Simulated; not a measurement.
Geometry relaxation of Ta2O5 (part 1 of 2)

System: Ta2O5 (P2/m, 7 atoms in the cell).
Method: DFT PBE, scalar-relativistic, plane waves, PAW, no spin polarisation.

The structure derives from a Materials Project entry.

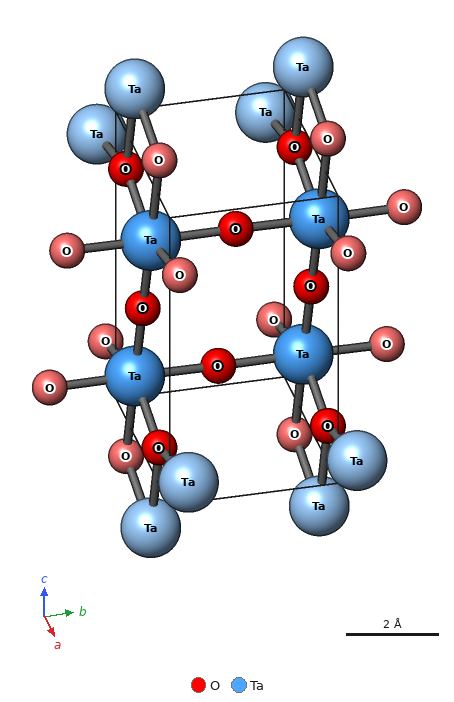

**Figure 1.** The starting structure (ball-and-stick view of the cell of the calculation, seen at an oblique angle; neighbours outside the cell are drawn fainter). An atom can appear more than once, as a periodic image. Near neighbours in the periodic cell (some may lie outside the picture): O has 2 Ta at 1.90 to 1.93 Å; O has 3 Ta at 1.98 to 2.21 Å; Ta has 6 O at 1.90 to 2.21 Å.

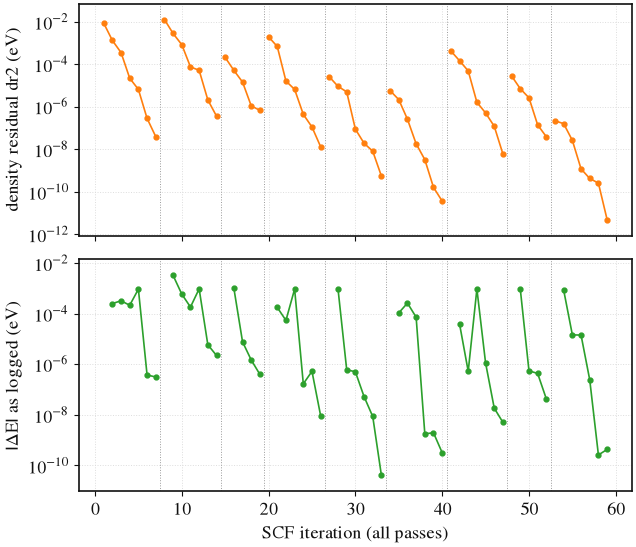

**Figure 2.** Convergence of the self-consistent field: density residual dr2 and size of the energy change against the SCF iteration. The dotted lines part the SCF passes of the relaxation: geometry steps, rejected trials and re-solves on a re-selected basis. The 9 passes take 5 to 7 iterations each, 59 in all.

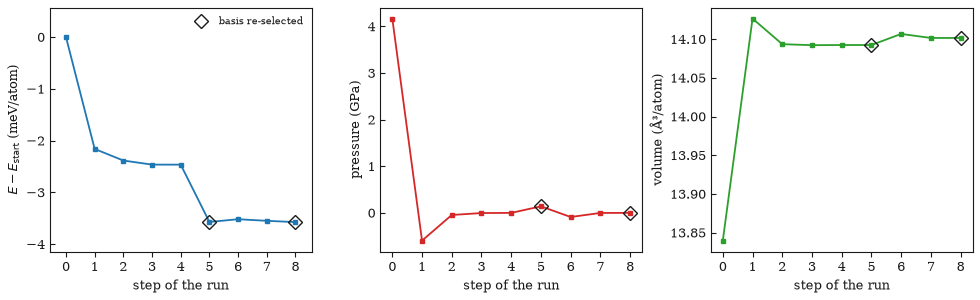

**Figure 3.** Progress of the relaxation, step by step (the first geometry is step 0 here and step 1 in the log).

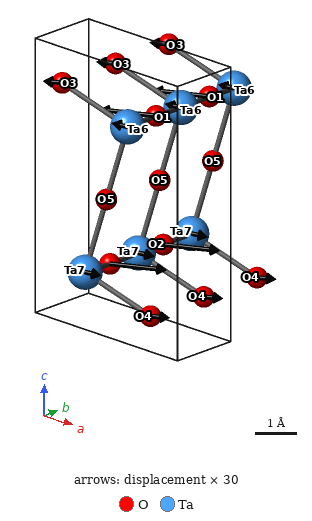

**Figure 4.** The starting structure with the displacements (without the part carried along by the change of the cell) as black arrows, magnified 30 times (ball-and-stick view of the cell of the calculation, repeated 1 × 2 × 1, seen slightly off an axis). After 6 geometry steps the energy has fallen by 3.5 meV per atom. Largest force component: 0.069 eV/Å at the start, 0.0006 eV/Å at the end. The pressure goes from 4.17 to 0.00 GPa. 1 further SCF at an unchanged geometry re-selected the plane-wave basis for the new cell. The largest moves relative to the cell, 0.050 Å, are those of O1 and O2. By element the largest moves are O 0.050 Å, Ta 0.015 Å. Cell: a 3.841 → 3.866 Å (+0.6 %), b 3.863 → 3.886 Å (+0.6 %), c 6.778 → 6.847 Å (+1.0 %), β 105.6° → 106.4°. Volume +1.9 %. Distances before and after: O3–Ta6 1.979 → 2.001 Å, O3–Ta7 2.207 → 2.227 Å, O1–Ta6 1.932 → 1.943 Å, O5–Ta6 1.903 → 1.912 Å. The space group (tolerance 0.01 Å) goes from P2/m (No. 10) to Cmmm (No. 65). The energy change given includes the shifts at the re-selections in mid-walk, which come without any move. A last SCF at the same geometry on a re-selected plane-wave basis shifts the energy by next to nothing (0.0 meV per atom). (Atoms are counted from 1 in the order of the input.)

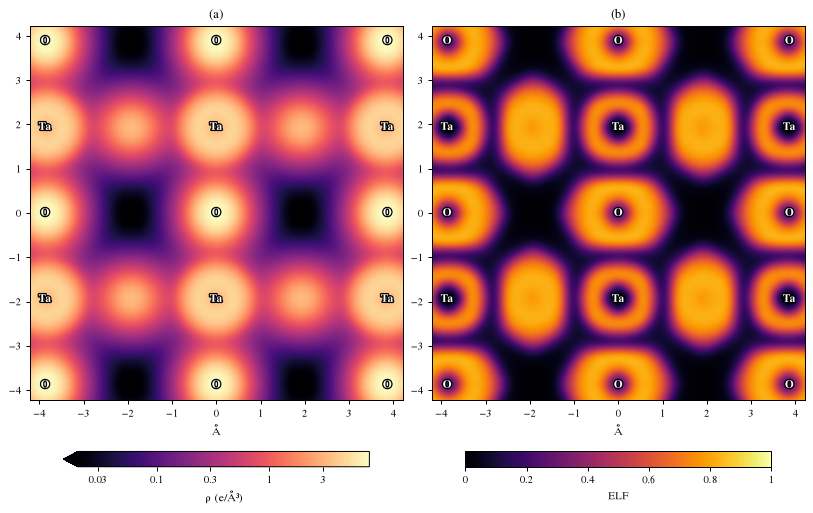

**Figure 5.** (a) valence electron density; (b) electron localisation function on the (010) plane of the conventional cell. The section cuts through O and Ta sites. Away from the nuclei the density in this plane falls to 0.02 e/Å³ at its lowest. The strong features right at Ta lie inside the PAW spheres (semicore, d or f shells) and say nothing about bonding. The fields are those of the smooth PAW valence density.

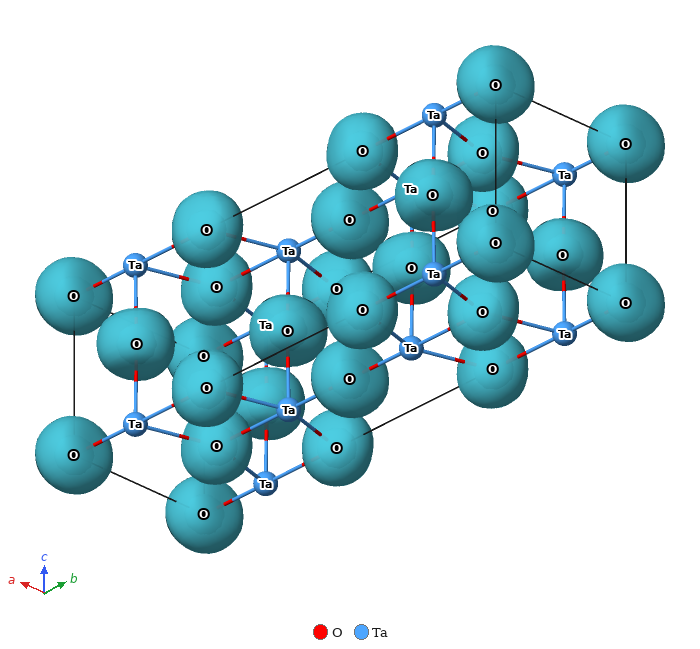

**Figure 6.** Isosurface of the ELF at 0.75 (cyan), seen at an oblique angle. Only the valence region is drawn (cores and ρ < 0.01 e/Å³ removed). Sticks mark near contacts. The outline is the cell set on symmetry axes. Profiles from the grid: Ta–O (1.91 Å): the ELF peaks at about 0.80 in the valence shell of O, 0.5 Å from its nucleus, and drops to about 0.25 between the two atoms. Ta–O (2.00 Å): the ELF peaks at about 0.85 in the valence shell of O, 0.6 Å from its nucleus, and drops to about 0.20 between the two atoms.

The input that produced these results follows, with the program's output.

## Input file
```yaml
crystal:
  lattice:
    - [3.8414074236, 0.0, 0.0]
    - [0.0, 3.8627151565, 0.0]
    - [-1.818941865, 0.0, 6.5289584169]
  atoms:
    - { symbol: O, position: [0.6621243, 0.5, 0.79832929] }
    - { symbol: O, position: [0.3378757, 0.5, 0.20167071] }
    - { symbol: O, position: [0.18976057, 0.0, 0.87062125] }
    - { symbol: O, position: [0.81023943, 0.0, 0.12937875] }
    - { symbol: O, position: [0.5, 0.0, 0.5] }
    - { symbol: Ta, position: [0.64953073, 0.0, 0.79131453] }
    - { symbol: Ta, position: [0.35046927, 0.0, 0.20868547] }
basis:
  ecutwfc: 420
kpoints:
  mp_grid: { grid: [8, 8, 4] }
hamiltonian:
  xc: pbe
scf:
  occupations: { method: gaussian, width: 0.02 }
output:
  forces: true
  stress: true
  eigenvalues: true
  write_density: true
  write_potential: true
  elf: true
  volumetric_format: npy
relax:
  adjacent_minimum: "off"
  f_tol: 0.005
  max_steps: 80
  cell: { stress_tol: 0.05 }
```

Command:
```bash
dft run input.yaml --threads 4 --pin off --max-ram 9216MiB --backend cpu --events-out ev --progress --plain --runs-dir out
```

## What the program printed
```
Engine: dft, x86_64-unknown-linux-gnu
Pseudopotentials: kind: paw
Pseudopotential: O, paw, valence charge 6, recommended cutoff 420 eV (normal), O.paw
Pseudopotential: Ta, paw, valence charge 13, recommended cutoff 420 eV (normal), Ta.paw
Functional definition: PBE
  parameter kappa = 0.804
  parameter beta = 0.06672455060314922
  exchange = pbe_x(kappa = kappa, mu = beta*pi^2/3)
  correlation = pbe_c(beta = beta)
Crystal: 7 atoms, lattice volume = 96.878 Å³
Basis set: ecut = 420 eV, 1913 PW (Γ), exchange–correlation on 54×54×96 points (8 copies of the dense FFT grid, shifted against one another)
Bands: 35, of which v1, the nominal top of the filled ones, is band 28 counted from 1 (27 counted from 0)
Symmetry: 4 space group operations
Space group: P2/m (ITA 10), of the structure as read, at distance tolerance 4.6e-5 Å
k-points: 90 of 256
Non-local potential: O, projectors of the file, l = 0: 2, l = 1: 2, l = 2: 1
Non-local potential: Ta, projectors of the file, l = 0: 3, l = 1: 2, l = 2: 2, l = 3: 1
PAW form: soft (Blöchl's): semilocal exchange-correlation on the pseudo side does not see the compensation charge
PAW one-centre angular grid: O, 110 points (default); XC on 64 Gauss nodes
PAW one-centre angular grid: Ta, 590 points (default); XC on 64 Gauss nodes
Initial density: superposition of atomic densities (neutral atoms: chi_scale 0, normalization atom), corrected by the library's trained network
Initial wavefunctions: pseudopotential atomic-orbital guess
Functional: x = pbe(κ = 0.804, μ = 0.2195149727645171), c = pbe(β = 0.06672455060314922)
SCF iter   1: F=—  HF=-22709.179122 eV  |F-HF|=—  |Δ(HF+E_count)|=         —  Δρ=3.65e-3  dr2=8.44e-3  ethr=1.77e-3  ⟨swp⟩=6.0  Hψ=13127  notcnv=0  defer=1
preconditioner: auto → Resta (q_TF=auto, 2.490 Å⁻¹)  ε∞=5.4  [insulator: Δε(μ)=2.264 eV  Ē_g=11.440 eV  σ=0.020 eV  W_gap=1.00  n_scr=26 (ndim 8)  ℏωp=23.9 eV  f_vac=0.158  D(μ)=0.00/eV (n_scr^D=0)  ε∞_Penn≈5.4]
SCF iter   2: F=—  HF=-22709.178875 eV  |F-HF|=—  |Δ(HF+E_count)|=   2.47e-4  Δρ=1.54e-3  dr2=1.29e-3  ethr=1.51e-5  ⟨swp⟩=2.0  Hψ=5631  notcnv=0  defer=128
SCF iter   3: F=—  HF=-22709.179195 eV  |F-HF|=—  |Δ(HF+E_count)|=   3.19e-4  Δρ=8.00e-4  dr2=3.47e-4  ethr=2.30e-6  ⟨swp⟩=2.0  Hψ=4317  notcnv=0  defer=128
SCF iter   4: F=—  HF=-22709.179407 eV  |F-HF|=—  |Δ(HF+E_count)|=   2.12e-4  Δρ=1.69e-4  dr2=2.15e-5  ethr=6.20e-7  ⟨swp⟩=2.7  Hψ=5768  notcnv=0  defer=128
SCF iter   5: F=—  HF=-22709.178490 eV  |F-HF|=—  |Δ(HF+E_count)|=   9.17e-4  Δρ=8.74e-5  dr2=6.40e-6  ethr=3.83e-8  ⟨swp⟩=2.0  Hψ=5339  notcnv=0  defer=128
SCF iter   6: F=—  HF=-22709.178490 eV  |F-HF|=—  |Δ(HF+E_count)|=   3.74e-7  Δρ=1.92e-5  dr2=2.78e-7  ethr=1.14e-8  ⟨swp⟩=2.0  Hψ=4632  notcnv=0  defer=128
SCF iter   7: F=-22709.178490 eV  HF=-22709.178490 eV  |F-HF|=1.49e-8  |Δ(HF+E_count)|=   3.10e-7  Δρ=6.61e-6  dr2=3.85e-8  ethr=1.79e-10  ⟨swp⟩=13.9  Hψ=22282  notcnv=0
SCF 1 converged in 7 iterations: F = -22709.178490 eV  dr2 = 3.85e-8
  greatest PAW one-centre occupation: 0.999 electrons in one spin orbital (limit 2), on the Ta atom at site 6 (counted from 0), in its partial waves of l = 0
relax step   1: F+E_penalty+E_count = -22709.17848987 eV  Δ(F+E_penalty+E_count) = +0.000e0 eV  max|allowed force component| = 6.865e-2 eV/Å  Δτ_max = 0.0000 Å  P = +4.169 GPa  Ω = 96.878 Å³  (7 SCF iters, dr2 threshold 1.00e-7 eV, accepted)
Crystal: 7 atoms, lattice volume = 98.886 Å³
Basis set: ecut = 420 eV, 1969 PW (Γ), exchange–correlation on 54×54×96 points (8 copies of the dense FFT grid, shifted against one another)
Initial density: handed on by an earlier stage of this run
Initial wavefunctions: those handed on with the density
iter 1 solved again at ethr=2.15e-5 eV; its pass at ethr=3.10e-3 eV (dr2=1.21e-2 eV) is discarded
SCF iter   1: F=—  HF=-22709.198513 eV  |F-HF|=—  |Δ(HF+E_count)|=         —  Δρ=3.77e-3  dr2=1.24e-2  ethr=2.15e-5  ⟨swp⟩=2.7  Hψ=16772  notcnv=0
preconditioner: auto → Resta (q_TF=auto, 2.482 Å⁻¹)  ε∞=5.4  [insulator: Δε(μ)=2.213 eV  Ē_g=11.266 eV  σ=0.020 eV  W_gap=1.00  n_scr=26 (ndim 8)  ℏωp=23.6 eV  f_vac=0.166  D(μ)=0.00/eV (n_scr^D=0)  ε∞_Penn≈5.4]
SCF iter   2: F=—  HF=-22709.195319 eV  |F-HF|=—  |Δ(HF+E_count)|=   3.19e-3  Δρ=1.38e-3  dr2=2.73e-3  ethr=2.15e-5  ⟨swp⟩=2.0  Hψ=5252  notcnv=0
SCF iter   3: F=—  HF=-22709.194735 eV  |F-HF|=—  |Δ(HF+E_count)|=   5.85e-4  Δρ=7.20e-4  dr2=8.14e-4  ethr=4.88e-6  ⟨swp⟩=2.5  Hψ=4022  notcnv=0
SCF iter   4: F=—  HF=-22709.194555 eV  |F-HF|=—  |Δ(HF+E_count)|=   1.80e-4  Δρ=2.32e-4  dr2=7.33e-5  ethr=1.45e-6  ⟨swp⟩=2.0  Hψ=4731  notcnv=0
SCF iter   5: F=—  HF=-22709.193612 eV  |F-HF|=—  |Δ(HF+E_count)|=   9.43e-4  Δρ=2.43e-4  dr2=5.07e-5  ethr=1.31e-7  ⟨swp⟩=2.0  Hψ=4934  notcnv=0
SCF iter   6: F=—  HF=-22709.193606 eV  |F-HF|=—  |Δ(HF+E_count)|=   5.84e-6  Δρ=4.17e-5  dr2=2.06e-6  ethr=9.06e-8  ⟨swp⟩=2.0  Hψ=4644  notcnv=0
SCF iter   7: F=-22709.193608 eV  HF=-22709.193608 eV  |F-HF|=1.64e-8  |Δ(HF+E_count)|=   2.20e-6  Δρ=1.78e-5  dr2=3.55e-7  ethr=1.25e-9  ⟨swp⟩=11.9  Hψ=24181  notcnv=0
SCF 2 converged in 7 iterations: F = -22709.193608 eV  dr2 = 3.55e-7
relax step   2: F+E_penalty+E_count = -22709.19360815 eV  Δ(F+E_penalty+E_count) = -1.512e-2 eV  max|allowed force component| = 2.322e-2 eV/Å  Δτ_max = 0.0119 Å  P = -0.595 GPa  Ω = 98.886 Å³  energy of the carried Pulay correction = -7.664e-3 eV  (7 SCF iters, dr2 threshold 7.00e-7 eV, accepted)
Crystal: 7 atoms, lattice volume = 98.654 Å³
Basis set: ecut = 420 eV, 1961 PW (Γ), exchange–correlation on 54×54×96 points (8 copies of the dense FFT grid, shifted against one another)
iter 1 solved again at ethr=4.30e-7 eV; its pass at ethr=3.10e-3 eV (dr2=2.41e-4 eV) is discarded
SCF iter   1: F=—  HF=-22709.196184 eV  |F-HF|=—  |Δ(HF+E_count)|=         —  Δρ=5.20e-4  dr2=2.04e-4  ethr=4.30e-7  ⟨swp⟩=2.8  Hψ=16355  notcnv=0
preconditioner: auto → Resta (q_TF=auto, 2.483 Å⁻¹)  ε∞=5.4  [insulator: Δε(μ)=2.231 eV  Ē_g=11.290 eV  σ=0.020 eV  W_gap=1.00  n_scr=26 (ndim 8)  ℏωp=23.6 eV  f_vac=0.160  D(μ)=0.00/eV (n_scr^D=0)  ε∞_Penn≈5.4]
SCF iter   2: F=—  HF=-22709.195186 eV  |F-HF|=—  |Δ(HF+E_count)|=   9.99e-4  Δρ=2.26e-4  dr2=5.04e-5  ethr=3.64e-7  ⟨swp⟩=2.0  Hψ=4699  notcnv=0
SCF iter   3: F=—  HF=-22709.195178 eV  |F-HF|=—  |Δ(HF+E_count)|=   7.60e-6  Δρ=1.16e-4  dr2=1.42e-5  ethr=9.00e-8  ⟨swp⟩=2.3  Hψ=4066  notcnv=0
SCF iter   4: F=—  HF=-22709.195177 eV  |F-HF|=—  |Δ(HF+E_count)|=   1.46e-6  Δρ=3.05e-5  dr2=1.08e-6  ethr=2.54e-8  ⟨swp⟩=2.0  Hψ=4688  notcnv=0
SCF iter   5: F=-22709.195177 eV  HF=-22709.195177 eV  |F-HF|=3.81e-7  |Δ(HF+E_count)|=   3.92e-7  Δρ=2.81e-5  dr2=6.61e-7  ethr=1.25e-9  ⟨swp⟩=11.3  Hψ=24394  notcnv=0
SCF 3 converged in 5 iterations: F = -22709.195177 eV  dr2 = 6.61e-7
relax step   3: F+E_penalty+E_count = -22709.19517658 eV  Δ(F+E_penalty+E_count) = -1.568e-3 eV  max|allowed force component| = 2.110e-2 eV/Å  Δτ_max = 0.0035 Å  P = -0.045 GPa  Ω = 98.654 Å³  energy of the carried Pulay correction = -6.789e-3 eV  (5 SCF iters, dr2 threshold 7.00e-7 eV, accepted)
Crystal: 7 atoms, lattice volume = 98.645 Å³
Basis set: ecut = 420 eV, 1959 PW (Γ), exchange–correlation on 54×54×96 points (8 copies of the dense FFT grid, shifted against one another)
iter 1 solved again at ethr=3.02e-6 eV; its pass at ethr=3.10e-3 eV (dr2=1.69e-3 eV) is discarded
SCF iter   1: F=—  HF=-22709.196881 eV  |F-HF|=—  |Δ(HF+E_count)|=         —  Δρ=1.77e-3  dr2=1.90e-3  ethr=3.02e-6  ⟨swp⟩=2.8  Hψ=16841  notcnv=0
preconditioner: auto → Resta (q_TF=auto, 2.483 Å⁻¹)  ε∞=5.4  [insulator: Δε(μ)=2.220 eV  Ē_g=11.291 eV  σ=0.020 eV  W_gap=1.00  n_scr=26 (ndim 8)  ℏωp=23.6 eV  f_vac=0.161  D(μ)=0.00/eV (n_scr^D=0)  ε∞_Penn≈5.4]
SCF iter   2: F=—  HF=-22709.196707 eV  |F-HF|=—  |Δ(HF+E_count)|=   1.74e-4  Δρ=1.04e-3  dr2=6.68e-4  ethr=3.02e-6  ⟨swp⟩=1.0  Hψ=3150  notcnv=0
SCF iter   3: F=—  HF=-22709.196653 eV  |F-HF|=—  |Δ(HF+E_count)|=   5.36e-5  Δρ=1.30e-4  dr2=1.58e-5  ethr=1.19e-6  ⟨swp⟩=2.5  Hψ=4746  notcnv=0
SCF iter   4: F=—  HF=-22709.195727 eV  |F-HF|=—  |Δ(HF+E_count)|=   9.26e-4  Δρ=8.70e-5  dr2=6.42e-6  ethr=2.82e-8  ⟨swp⟩=2.0  Hψ=5463  notcnv=0
SCF iter   5: F=—  HF=-22709.195727 eV  |F-HF|=—  |Δ(HF+E_count)|=   1.67e-7  Δρ=2.28e-5  dr2=4.30e-7  ethr=1.15e-8  ⟨swp⟩=2.1  Hψ=4659  notcnv=0
SCF iter   6: F=—  HF=-22709.195728 eV  |F-HF|=—  |Δ(HF+E_count)|=   5.20e-7  Δρ=1.15e-5  dr2=1.09e-7  ethr=7.67e-10  ⟨swp⟩=2.0  Hψ=4703  notcnv=0
SCF iter   7: F=-22709.195728 eV  HF=-22709.195728 eV  |F-HF|=3.33e-9  |Δ(HF+E_count)|=   9.06e-9  Δρ=4.11e-6  dr2=1.28e-8  ethr=4.97e-11  ⟨swp⟩=7.0  Hψ=20480  notcnv=0
SCF 4 converged in 7 iterations: F = -22709.195728 eV  dr2 = 1.28e-8
relax step   4: F+E_penalty+E_count = -22709.19572771 eV  Δ(F+E_penalty+E_count) = -5.511e-4 eV  max|allowed force component| = 5.743e-3 eV/Å  Δτ_max = 0.0254 Å  P = -0.003 GPa  Ω = 98.645 Å³  energy of the carried Pulay correction = -6.755e-3 eV  (7 SCF iters, dr2 threshold 2.78e-8 eV, accepted)
Crystal: 7 atoms, lattice volume = 98.647 Å³
Basis set: ecut = 420 eV, 1955 PW (Γ), exchange–correlation on 54×54×96 points (8 copies of the dense FFT grid, shifted against one another)
iter 1 solved again at ethr=3.98e-8 eV; its pass at ethr=3.10e-3 eV (dr2=2.23e-5 eV) is discarded
SCF iter   1: F=—  HF=-22709.196664 eV  |F-HF|=—  |Δ(HF+E_count)|=         —  Δρ=2.06e-4  dr2=2.49e-5  ethr=3.98e-8  ⟨swp⟩=2.9  Hψ=16311  notcnv=0
preconditioner: auto → Resta (q_TF=auto, 2.483 Å⁻¹)  ε∞=5.4  [insulator: Δε(μ)=2.221 eV  Ē_g=11.291 eV  σ=0.020 eV  W_gap=1.00  n_scr=26 (ndim 8)  ℏωp=23.6 eV  f_vac=0.161  D(μ)=0.00/eV (n_scr^D=0)  ε∞_Penn≈5.4]
SCF iter   2: F=—  HF=-22709.195735 eV  |F-HF|=—  |Δ(HF+E_count)|=   9.29e-4  Δρ=1.20e-4  dr2=8.91e-6  ethr=3.98e-8  ⟨swp⟩=2.0  Hψ=4857  notcnv=0
SCF iter   3: F=—  HF=-22709.195734 eV  |F-HF|=—  |Δ(HF+E_count)|=   6.02e-7  Δρ=7.76e-5  dr2=4.92e-6  ethr=1.59e-8  ⟨swp⟩=2.0  Hψ=4697  notcnv=0
SCF iter   4: F=—  HF=-22709.195734 eV  |F-HF|=—  |Δ(HF+E_count)|=   4.98e-7  Δρ=1.14e-5  dr2=8.63e-8  ethr=8.78e-9  ⟨swp⟩=2.0  Hψ=4686  notcnv=0
SCF iter   5: F=—  HF=-22709.195734 eV  |F-HF|=—  |Δ(HF+E_count)|=   5.22e-8  Δρ=4.43e-6  dr2=1.88e-8  ethr=1.54e-10  ⟨swp⟩=2.1  Hψ=4783  notcnv=0
SCF iter   6: F=—  HF=-22709.195734 eV  |F-HF|=—  |Δ(HF+E_count)|=   8.54e-9  Δρ=3.18e-6  dr2=7.94e-9  ethr=1.31e-11  ⟨swp⟩=8.4  Hψ=18988  notcnv=0
SCF iter   7: F=-22709.195734 eV  HF=-22709.195734 eV  |F-HF|=4.11e-10  |Δ(HF+E_count)|=  4.00e-11  Δρ=8.73e-7  dr2=5.35e-10  ethr=1.31e-11  ⟨swp⟩=8.0  Hψ=17481  notcnv=0
SCF 5 converged in 7 iterations: F = -22709.195734 eV  dr2 = 5.35e-10
relax step   5: F+E_penalty+E_count = -22709.19573401 eV  Δ(F+E_penalty+E_count) = -6.291e-6 eV  max|allowed force component| = 2.365e-3 eV/Å  Δτ_max = 0.0025 Å  P = -0.000 GPa  Ω = 98.647 Å³  energy of the carried Pulay correction = -6.760e-3 eV  (7 SCF iters, dr2 threshold 7.36e-9 eV, accepted)
Initial wavefunctions: pseudopotential atomic-orbital guess (no wavefunctions were taken with the density)
iter 1 solved again at ethr=3.96e-8 eV; its pass at ethr=3.10e-3 eV (dr2=2.22e-5 eV) is discarded
```

The PBE cell relaxation behind this (7 atoms in its input) took 50 s of wall time on 4 threads of Intel Xeon Platinum 8488C (Sapphire Rapids), with a peak memory of 0.64 GiB. The host was shared, and the program was a development build.
